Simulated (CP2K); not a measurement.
# B3LYP/6-31G(d) (spherical functions) run of HF (SMILES F)

Aim: the energy change on altering one bond length of HF at B3LYP/6-31G* (spherical functions), from 2 runs. 

The calculation is run with CP2K 2026.2.

9 further runs of the same task are left out: 8 that didn't finish, 1 set aside as unsound or not needed.

**Measured values to compare with.**

From NIST CCCBDB, for the gas: dipole moment 1.82 D.

How close the calculation comes is told below.

## Step 1: Starting point

HF: 2 atoms, total charge 0, spin state singlet. SMILES: `F`. The coordinates come from a PBE0-D4/def2-TZVP relaxation.

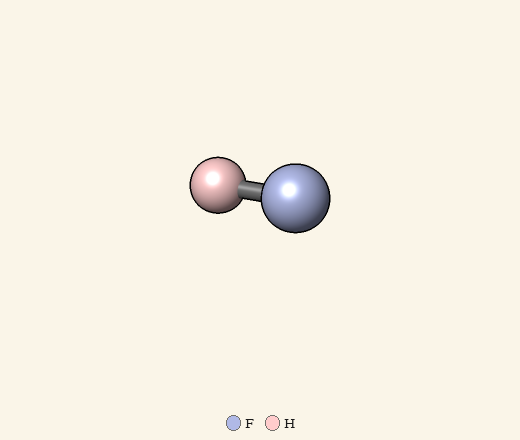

Viewed from a chosen angle; fluorine light blue, hydrogen pink.

## Step 2: The energy at B3LYP/6-31G(d) (spherical functions)

File job.inp:

```
&GLOBAL
   PROJECT_NAME job
   RUN_TYPE ENERGY
   PRINT_LEVEL MEDIUM
&END

&FORCE_EVAL
   METHOD Quickstep
   &DFT
      BASIS_SET_FILE_NAME ./6_31gs.basis
      POTENTIAL_FILE_NAME POTENTIAL
      &QS
         METHOD GAPW
         EPS_DEFAULT 1.0E-10
      &END
      &MGRID
         CUTOFF 280
         REL_CUTOFF 50
         NGRIDS 4
      &END
      &POISSON
         PERIODIC NONE
         POISSON_SOLVER MULTIPOLE
      &END
      &SCF
         SCF_GUESS ATOMIC
         EPS_SCF 1.0E-07
         MAX_SCF 100
         ADDED_MOS 10
         &DIAGONALIZATION
            ALGORITHM STANDARD
         &END
         &MIXING
            METHOD DIRECT_P_MIXING
            ALPHA 0.4
         &END
      &END
      &XC
         &XC_FUNCTIONAL
            &HYB_GGA_XC_B3LYP
            &END
         &END
         &HF
            FRACTION 0.2
            &SCREENING
               EPS_SCHWARZ 1.0E-10
            &END
            &MEMORY
               MAX_MEMORY 1050
            &END
         &END
      &END
      &PRINT
         &MOMENTS
            PERIODIC F
            REFERENCE COM
            MAX_MOMENT 1
         &END
         &MO ON
            ENERGIES T
            OCCUPATION_NUMBERS T
            NDIGITS 6
            &EACH
               QS_SCF 0
            &END
            ADD_LAST NUMERIC
         &END
         &LOWDIN ON
         &END
         &HIRSHFELD OFF
         &END
      &END
   &END
   &SUBSYS
      &CELL
         ABC 7.8 7.3 7.4
         PERIODIC NONE
      &END
      &COORD
         F      3.510000     3.794600     3.503600
         H      4.290000     3.505400     3.896400
      &END
      &KIND F
         BASIS_SET 6-31Gs
         POTENTIAL ALL
         LEBEDEV_GRID 194
         RADIAL_GRID 100
      &END
      &KIND H
         BASIS_SET 6-31Gs
         POTENTIAL ALL
         LEBEDEV_GRID 194
         RADIAL_GRID 100
      &END
   &END
&END
```

Command:

```sh
OMP_NUM_THREADS=1 cp2k.psmp -i job.inp -o job.out
```

The program printed, shortened:

```text
CP2K| version string:                                       CP2K version 2026.2
[...]
 GLOBAL| Method name                                                        CP2K
[...]
 GLOBAL| Run type                                                         ENERGY
[...]
 DFT| Spin restricted Kohn-Sham (RKS) calculation                            RKS
 DFT| Multiplicity                                                             1
[...]
 DFT| Charge                                                                   0
[...]
 FUNCTIONAL| HYB_GGA_XC_B3LYP:
[...]
 QS| Method:                                                                GAPW
[...]
 QS| Density cutoff [a.u.]:                                                140.0
[...]
 QS| Relative density cutoff [a.u.]:                                        25.0
[...]
                             - Atoms:                                          2
[...]
                             - Spherical basis functions:                     16
[...]
 Number of electrons:                                                         10
[...]
     1 P_Mix/Diag. 0.40E+00    0.5     0.49882279      -100.3982719399 -1.00E+02
[...]
    12 DIIS/Diag.  0.88E-08    0.4     3.6421E-09      -100.4176698589 -6.82E-13
  *** SCF run converged in    12 steps ***
[...]
  Overlap energy of the core charge distribution:               0.00000002274702
  Self energy of the core charge distribution:               -105.97386364366757
  Core Hamiltonian energy:                                     -4.05295712615214
  Hartree energy:                                              20.13504802709476
  Exchange-correlation energy:                                 -3.19047940940633
  Hartree-Fock Exchange energy:                                -2.09103869393480
[...]
                     Mulliken Population Analysis
 #  Atom  Element  Kind  Atomic population                           Net charge
       1     F        1          9.486793                             -0.486793
       2     H        2          0.513207                              0.486793
 # Total charge                             10.000000                 -0.000000
[...]
  Dipole moment [Debye]
    X=  0.1563834E+01 Y= -0.5802234E+00 Z=  0.7879557E+00  Total=      1.8447519
 ENERGY| Total FORCE_EVAL ( QS ) energy [hartree]           -100.417669858935312
[...]
```

Wall time 5.7 s (1 thread of Arm Neoverse V2, shared host); peak memory 0.32 GiB.

## Step 3: The distorted shape, same level

File molecule.inp:

```
&GLOBAL
    PROJECT_NAME molecule
    RUN_TYPE ENERGY
    PRINT_LEVEL MEDIUM
&END GLOBAL

&FORCE_EVAL
    METHOD Quickstep
    &DFT
        BASIS_SET_FILE_NAME ./6_31gs.basis
        POTENTIAL_FILE_NAME POTENTIAL
        &QS
            METHOD GAPW
            EPS_DEFAULT 1.0E-10
        &END QS
        &MGRID
            CUTOFF 280
            REL_CUTOFF 50
            NGRIDS 4
        &END MGRID
        &POISSON
            PERIODIC NONE
            POISSON_SOLVER MULTIPOLE
        &END POISSON
        &SCF
            SCF_GUESS ATOMIC
            EPS_SCF 1.0E-07
            MAX_SCF 100
            ADDED_MOS 3
            &DIAGONALIZATION
                ALGORITHM STANDARD
            &END DIAGONALIZATION
            &MIXING
                METHOD DIRECT_P_MIXING
                ALPHA 0.4
            &END MIXING
        &END SCF
        &XC
            &XC_FUNCTIONAL
                &HYB_GGA_XC_B3LYP
                &END HYB_GGA_XC_B3LYP
            &END XC_FUNCTIONAL
            &HF
                FRACTION 0.2
                &SCREENING
                    EPS_SCHWARZ 1.0E-10
                &END SCREENING
                &MEMORY
                    MAX_MEMORY 1050
                &END MEMORY
            &END HF
        &END XC
        &PRINT
            &MOMENTS
                PERIODIC F
                REFERENCE COM
                MAX_MOMENT 1
            &END MOMENTS
            &MO ON
                ENERGIES T
                OCCUPATION_NUMBERS T
                NDIGITS 6
                &EACH
                    QS_SCF 0
                &END EACH
                ADD_LAST NUMERIC
            &END MO
            &LOWDIN ON
            &END LOWDIN
            &HIRSHFELD OFF
            &END HIRSHFELD
            &MO_MOLDEN ON
                NDIGITS 8
            &END MO_MOLDEN
        &END PRINT
    &END DFT
    &SUBSYS
        &CELL
            ABC 7.9 7.3 7.5
            PERIODIC NONE
        &END CELL
        &COORD
            F     -0.507038     0.187994    -0.255339
            H      0.390000    -0.144600     0.196400
        &END COORD
        &TOPOLOGY
            &CENTER_COORDINATES
            &END CENTER_COORDINATES
        &END TOPOLOGY
        &KIND F
            BASIS_SET 6-31Gs
            POTENTIAL ALL
            LEBEDEV_GRID 194
            RADIAL_GRID 100
        &END KIND
        &KIND H
            BASIS_SET 6-31Gs
            POTENTIAL ALL
            LEBEDEV_GRID 194
            RADIAL_GRID 100
        &END KIND
    &END SUBSYS
&END FORCE_EVAL
```

Command:

```sh
OMP_NUM_THREADS=1 cp2k.psmp -i molecule.inp > molecule.out 2>&1
```

The program printed, shortened:

```text
CP2K| version string:                                       CP2K version 2026.2
[...]
 GLOBAL| Method name                                                        CP2K
[...]
 GLOBAL| Run type                                                         ENERGY
[...]
 DFT| Spin restricted Kohn-Sham (RKS) calculation                            RKS
 DFT| Multiplicity                                                             1
[...]
 DFT| Charge                                                                   0
[...]
 FUNCTIONAL| HYB_GGA_XC_B3LYP:
[...]
 QS| Method:                                                                GAPW
[...]
 QS| Density cutoff [a.u.]:                                                140.0
[...]
 QS| Relative density cutoff [a.u.]:                                        25.0
[...]
                             - Atoms:                                          2
[...]
                             - Spherical basis functions:                     16
[...]
 Number of electrons:                                                         10
[...]
     1 P_Mix/Diag. 0.40E+00    0.5     0.48576244      -100.3208624601 -1.00E+02
[...]
    12 DIIS/Diag.  0.58E-07    0.3     4.3538E-09      -100.4065524489 -2.49E-12
  *** SCF run converged in    12 steps ***
[...]
  Overlap energy of the core charge distribution:               0.00000000006691
  Self energy of the core charge distribution:               -105.97386364366757
  Core Hamiltonian energy:                                     -4.25564941314817
  Hartree energy:                                              20.35510700857128
  Exchange-correlation energy:                                 -3.16585159739367
  Hartree-Fock Exchange energy:                                -2.07715148150876
[...]
                     Mulliken Population Analysis
 #  Atom  Element  Kind  Atomic population                           Net charge
       1     F        1          9.459306                             -0.459306
       2     H        2          0.540694                              0.459306
 # Total charge                             10.000000                 -0.000000
[...]
  Dipole moment [Debye]
    X=  0.1693564E+01 Y= -0.6283799E+00 Z=  0.8532213E+00  Total=      1.9977505
 ENERGY| Total FORCE_EVAL ( QS ) energy [hartree]           -100.406552448903682
[...]
```

It took 4.5 s on 1 thread of Arm Neoverse V2, shared host; peak memory 0.32 GiB.

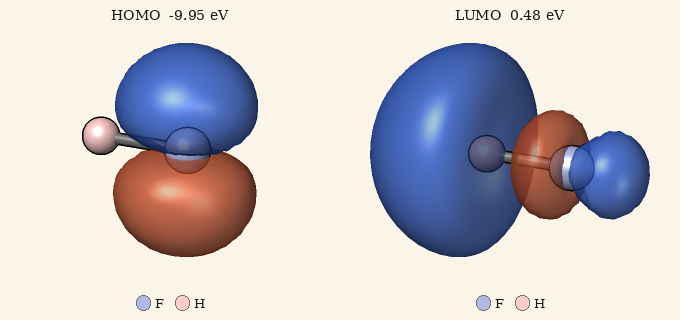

Frontier orbitals of this run, surfaces at ±0.2 Å^-3/2.

## Step 4: Outcome

Level: B3LYP/6-31G* (spherical functions).

| quantity | value |
| --- | --- |
| first shape: total energy | -100.41767 Eh |
| first shape: dipole moment | 1.84 D |
| first shape: HOMO energy | -10.24 eV |
| first shape: LUMO energy | 1.88 eV |
| first shape: HOMO–LUMO gap | 12.12 eV |
| distorted shape: total energy | -100.40655 Eh |
| distorted shape: dipole moment | 2.00 D |
| distorted shape: HOMO energy | -9.95 eV |
| distorted shape: LUMO energy | 0.48 eV |
| distorted shape: HOMO–LUMO gap | 10.44 eV |
| energy change with the F1–H2 bond stretched from 0.920 to 1.058 Å | 0.303 eV |

In words: With the F1–H2 bond stretched from 0.920 to 1.058 Å the energy rises by 0.30 eV (7.0 kcal/mol). The first shape isn't relaxed at this level, so the change isn't measured from a minimum. Experiment gives 1.82 D for the dipole moment (NIST CCCBDB), so the computed value is 0.02 D (1.4 %) too high.
